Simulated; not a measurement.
# Phonons of LuRh₃B under compression and expansion

LuRh₃B, cubic, space group Pm3̄m (No. 221); a = 4.121 Å. Phonons computed with PBEsol in the unnamed code at this volume V and at 0.97 and 1.03 V.

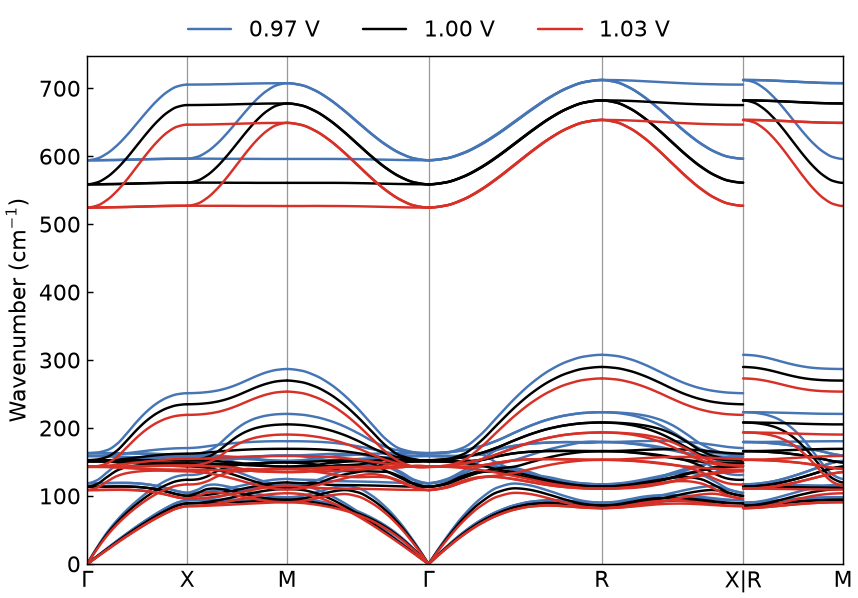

From 97 to 103 % of the volume the highest frequency goes from 712 cm⁻¹ to 654 cm⁻¹. Every branch softens as the crystal expands.

Measured cost of this study's runs, whether or not they are used above (unnamed code, PBEsol, LuBRh3, 5 atoms, cutoff 420 eV), all on 4 threads of Arm Neoverse V2, shared host:

| run | k-mesh | q-mesh | runs | wall time |
| --- | --- | --- | --- | --- |
| SCF | 4×4×4 | – | 1 | 1.2 s |
| cell relaxation | 10×10×10 | – | 1 | 12 s |
| cell relaxation | 12×12×12 | – | 1 | 20 s |
| DFPT phonons | 12×12×12 | – | 1 | 2.9 min |
| DFPT phonons | 12×12×12 | 2×2×2 | 3 | 12 to 13 min each |
| SCF | 12×12×12 | – | 2 | 6 s each |
